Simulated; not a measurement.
# Ti: single-point calculation

- system: Ti (P6₃/mmc, 2 atoms in the cell)
- method: DFT PBE, scalar-relativistic, plane waves, PAW, no spin polarisation

The structure derives from an entry of the Crystallography Open Database. It belongs to a series of runs on one base structure; here: strain +0.000 along x and y, -0.080 along z, atoms carried along. Figures and captions count atoms from 1; the log counts them from 0 in places.

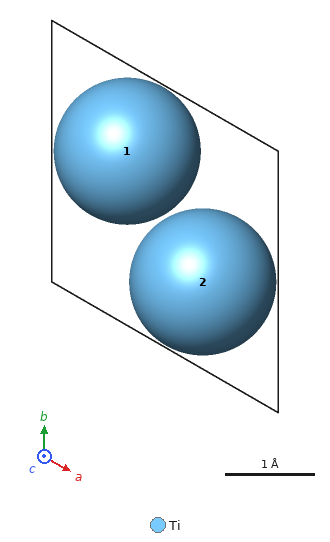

*The structure (spheres-only view of the cell of the calculation, along the c axis; atoms are numbered from 1 in the order of the input). An atom can appear more than once, as a periodic image.*

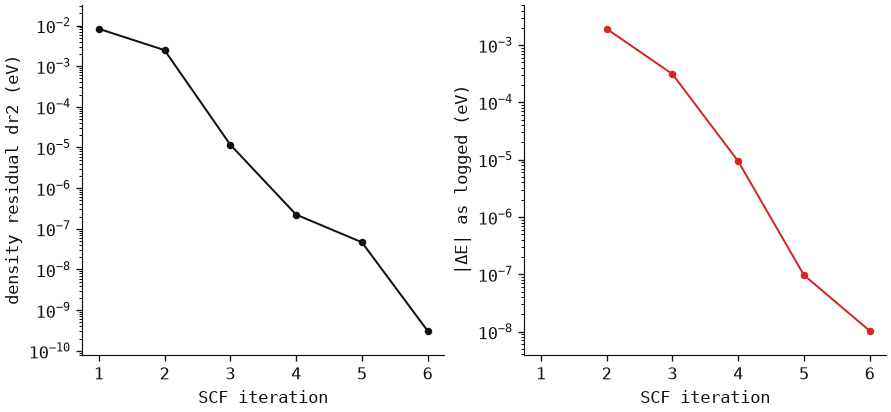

*Convergence of the self-consistent field: density residual dr2 and size of the energy change against the SCF iteration.*

The residual falls at every step.

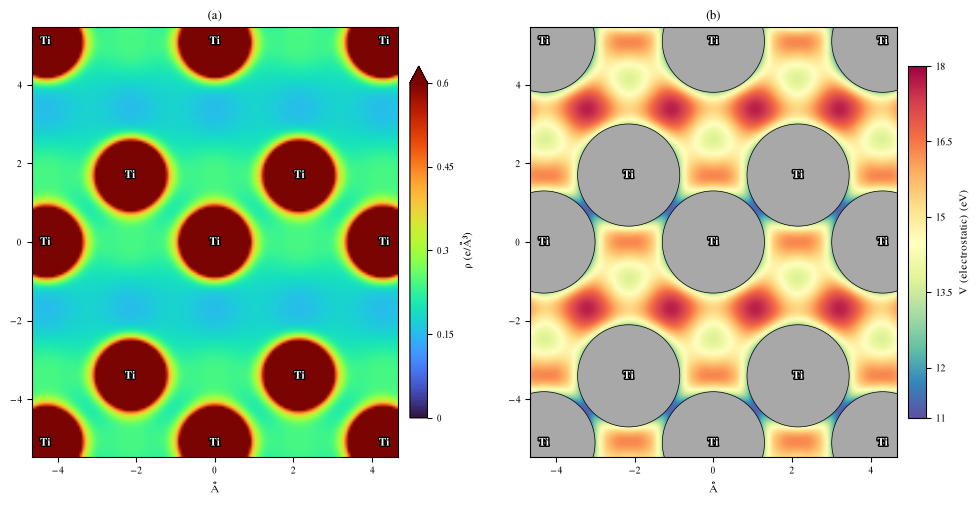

*(a) valence electron density; (b) electrostatic potential energy of an electron on the (110) plane of the conventional cell. Grey discs, where drawn, cover atomic cores.*

Atoms in the plane: Ti. Ti–Ti (2.75 Å): the density is about 0.21 e/Å³ at the midpoint. Away from the nuclei the density in this plane falls to 0.15 e/Å³ at its lowest. Outside the cores the potential energy rises away from the atoms and is highest about 2.0 Å from the nearest atoms; outside the discs it spans about 6 eV, and its zero is arbitrary. Core electrons are frozen (PAW), so the fields are smoothed inside the atomic spheres.

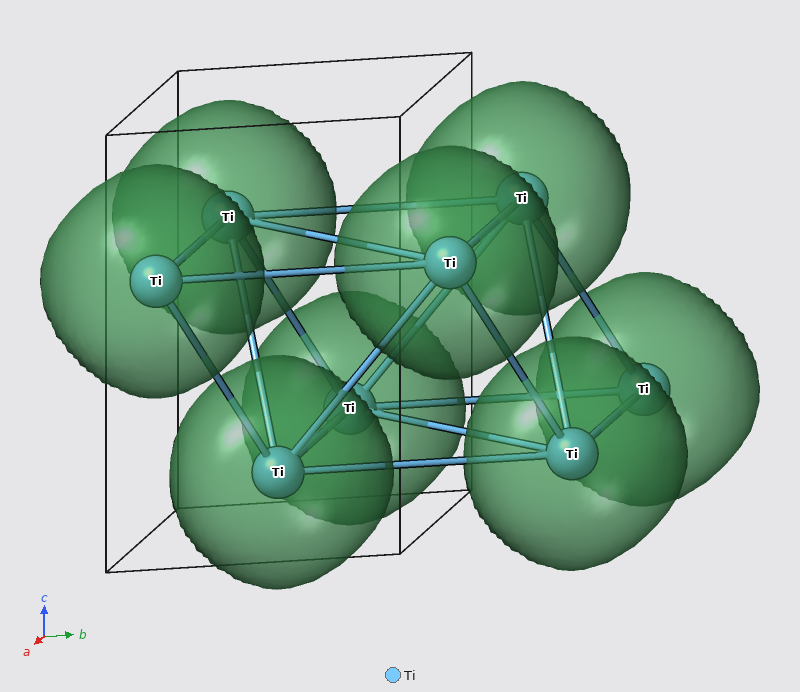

*Isosurface of the valence pseudo-density at 0.3 e/Å³ (green), seen at an oblique angle. Sticks mark near contacts. The outline is the cell set on symmetry axes.*

At this value the density breaks into separate islands; it holds about 80 % of the electrons treated as valence (semicore included). It is pinched off along the Ti–Ti (2.75 Å) and Ti–Ti (2.95 Å) contacts. On the grid the lowest density along these lines, outside the cores, is 0.21 e/Å³ (Ti–Ti, 2.75 Å) and 0.2 e/Å³ (Ti–Ti, 2.95 Å).

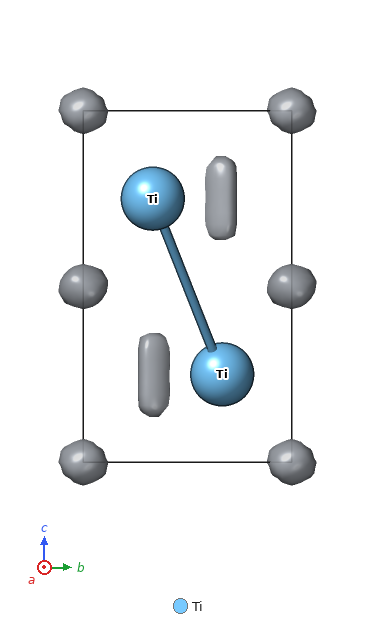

*Isosurface of the ELF at 0.7 (grey), seen along the a axis. Core shells and regions of very low density are left out. Sticks mark near contacts. The outline is the cell set on symmetry axes.*

Along the contacts the grid gives the following. Ti–Ti (2.75 Å): the ELF is about 0.15 at the midpoint (no shared electron pair). Ti–Ti (2.95 Å): the ELF is about 0.30 at the midpoint (no localised pair between them).

The input and output of the run follow.

The input
```yaml
crystal:
  lattice:
    - [2.9499978604, 0.0, 0.0]
    - [-1.4749989302, 2.5547730882, 0.0]
    - [0.0, 0.0, 4.31112]
  atoms:
    - { symbol: Ti, position: [0.3333333333, 0.6666666667, 0.25] }
    - { symbol: Ti, position: [0.6666666667, 0.3333333333, 0.75] }
basis:
  ecutwfc: 420
kpoints:
  mp_grid: { grid: [18, 18, 10] }
hamiltonian:
  xc: pbe
scf:
  occupations: { method: gaussian, width: 0.15 }
output:
  forces: true
  stress: true
  eigenvalues: true
  write_density: true
  write_potential: true
  elf: true
  volumetric_format: npy
```

Launched with:
```bash
dft run input.yaml --threads 1 --pin off --max-ram 2560MiB --backend cpu --events-out ev --progress --plain --runs-dir out
```

Log
```
Engine: dft, x86_64-unknown-linux-gnu
Pseudopotentials: kind: paw
Pseudopotential: Ti, paw, valence charge 12, recommended cutoff 420 eV (normal), Ti.paw
Functional definition: PBE
  parameter kappa = 0.804
  parameter beta = 0.06672455060314922
  exchange = pbe_x(kappa = kappa, mu = beta*pi^2/3)
  correlation = pbe_c(beta = beta)
Crystal: 2 atoms, lattice volume = 32.491 Å³
Basis set: ecut = 420 eV, 627 PW (Γ), exchange–correlation on 40×40×60 points (8 copies of the dense FFT grid, shifted against one another)
Bands: 16, of which v1, the nominal top of the filled ones, is band 12 counted from 1 (11 counted from 0)
Symmetry: 24 space group operations
Space group: P63/mmc (ITA 194), of the structure as read, at distance tolerance 3.2e-5 Å
k-points: 222 of 3240
Non-local potential: Ti, projectors of the file, l = 0: 3, l = 1: 2, l = 2: 3, l = 3: 1
PAW form: soft (Blöchl's): semilocal exchange-correlation on the pseudo side does not see the compensation charge
PAW one-centre angular grid: Ti, 590 points (default); XC on 64 Gauss nodes
Initial density: superposition of atomic densities (neutral atoms: chi_scale 0, normalization atom), corrected by the library's trained network
Initial wavefunctions: pseudopotential atomic-orbital guess
Functional: x = pbe(κ = 0.804, μ = 0.2195149727645171), c = pbe(β = 0.06672455060314922)
SCF iter   1: F=—  HF=-4999.234337 eV  |F-HF|=—  |Δ(HF+E_count)|=         —  Δρ=6.58e-3  dr2=8.30e-3  ethr=1.77e-3  ⟨swp⟩=3.2  Hψ=13641  notcnv=0
preconditioner: auto → none  [metal: Δε(μ)=0.028 eV  Ē_g=3.018 eV  σ=0.150 eV  W_gap=0.10  n_scr=8 (ndim 8)  ℏωp=18.4 eV  f_vac=0.000  D(μ)=1.88/eV (n_scr^D=22)  sad-step TF]
SCF iter   2: F=—  HF=-4999.232418 eV  |F-HF|=—  |Δ(HF+E_count)|=   1.92e-3  Δρ=3.40e-3  dr2=2.48e-3  ethr=3.46e-5  ⟨swp⟩=1.0  Hψ=5328  notcnv=0
SCF iter   3: F=—  HF=-4999.232106 eV  |F-HF|=—  |Δ(HF+E_count)|=   3.12e-4  Δρ=2.79e-4  dr2=1.17e-5  ethr=1.03e-5  ⟨swp⟩=2.1  Hψ=4546  notcnv=0
SCF iter   4: F=—  HF=-4999.232115 eV  |F-HF|=—  |Δ(HF+E_count)|=   9.41e-6  Δρ=3.64e-5  dr2=2.24e-7  ethr=4.89e-8  ⟨swp⟩=2.4  Hψ=6091  notcnv=0
iter 5 did not close the SCF: its close was put off for the readings that it lacked (scf_convergence_deferred on its scf_iter line)
SCF iter   5: F=-4999.232115 eV  HF=-4999.232115 eV  |F-HF|=3.27e-8  |Δ(HF+E_count)|=   9.69e-8  Δρ=1.40e-5  dr2=4.67e-8  ethr=9.35e-10  ⟨swp⟩=2.0  Hψ=6329  notcnv=0
SCF iter   6: F=-4999.232115 eV  HF=-4999.232115 eV  |F-HF|=5.46e-12  |Δ(HF+E_count)|=   1.03e-8  Δρ=1.41e-6  dr2=3.10e-10  ethr=1.95e-10  ⟨swp⟩=3.7  Hψ=17473  notcnv=0
SCF 1 converged in 6 iterations: F = -4999.232115 eV  dr2 = 3.10e-10
  greatest PAW one-centre occupation: 0.999 electrons in one spin orbital (limit 2), on the Ti atom at site 1 (counted from 0), in its partial waves of l = 0
SCF converged after 6 iterations
Free energy (F): -4999.232115 eV
Harris-Foulkes:  -4999.232115 eV  (|F-HF|=5.46e-12)
Internal energy: -4999.209911 eV  (E = F + TS)
E sigma→0 (E₀):  -4999.221013 eV
Entropy (-TS):   -0.022204 eV (-11.102 meV/atom)
Fermi energy:    14.476412 eV
--- Per-component energies (eV) ---
  E_band       = -287.882326
  E_kinetic    = 548.600961
  E_local      = -1558.246980  (includes V_loc(G=0)·N_el)
  E_nonlocal   = 16.528919
  E_hartree    = 646.783020
  E_xc         = -196.150189
  E_vxc        = -245.527581  (∫ρ·V_xc dr)
  E_paw        = -2095.803646  (= ΣΔE_a)
  E_vpaw       = -342.803226  (= ΣTr[D̂ρ^β])
  E_aug_tail   = 0.000239  (compensation charges beyond the density's cutoff)
  E_ewald      = -2360.922236
  E_smearing   = -0.022204  (= −TS)
  E_closure    = -0.000000  (closes the sum)
  Σ components = -4999.232115   (vs F -4999.232115, Δ=0.00e0)
--- Forces (eV/Å), atoms counted from 1 ---
  atom   1  Ti     0.00000000    -0.00000000     0.00000000
  atom   2  Ti     0.00000000     0.00000000     0.00000000
  max |Σ_I F_I| component: 3.70e-17 eV/Å
--- Stress (GPa, compression-positive) ---
        5.767738      -0.000000       0.000000
       -0.000000       5.767738       0.000000
        0.000000       0.000000      15.313232
  P = ⅓ Tr σ = 8.9496 GPa (89.496 kbar)
--- Band table (eV; the first three rows and the last of 222) ---
  k-point 0: bands = ["-42.2661", "-42.0293", "-19.0194", "-18.2349", "-18.2349", "-18.0523", "-18.0523", "-18.0112", "8.1579", "11.6061", "15.1523", "15.1523", "15.7919", "15.7919", "15.8634", "15.8634"]
  k-point 1: bands = ["-42.2604", "-42.0352", "-18.9960", "-18.2304", "-18.2304", "-18.0568", "-18.0568", "-18.0373", "8.2586", "11.5990", "15.0424", "15.0424", "15.7783", "15.7783", "15.8838", "15.9785"]
  k-point 2: bands = ["-42.2438", "-42.0523", "-18.9278", "-18.2176", "-18.2176", "-18.1127", "-18.0698", "-18.0698", "8.5539", "11.5430", "14.8849", "14.8849", "15.5373", "15.5669", "15.5669", "15.7084"]
  k-point 221: bands = ["-42.0695", "-42.0695", "-18.7874", "-18.7874", "-18.4596", "-18.4596", "-18.1176", "-18.1176", "13.0627", "13.0627", "13.3321", "13.3321", "14.2725", "14.2725", "16.3474", "16.3474"]
```

Results in brief

| quantity | value |
| --- | --- |
| outcome | converged |
| space group (tolerance 0.01 Å) | P6₃/mmc (194) |
| electrons treated | 24 |
| free energy | −4999.2321 eV |
| Fermi energy | 14.476 eV |
| gap on the k-point mesh | none (metallic) |
| pressure | 8.95 GPa |
| largest force (length of the vector) | under 0.001 eV/Å |
| hardware | 1 thread of Intel Xeon (Sapphire Rapids), 192 GiB of memory available, shared host |
| wall time | 5.7 s |
| peak memory | 0.42 GiB |
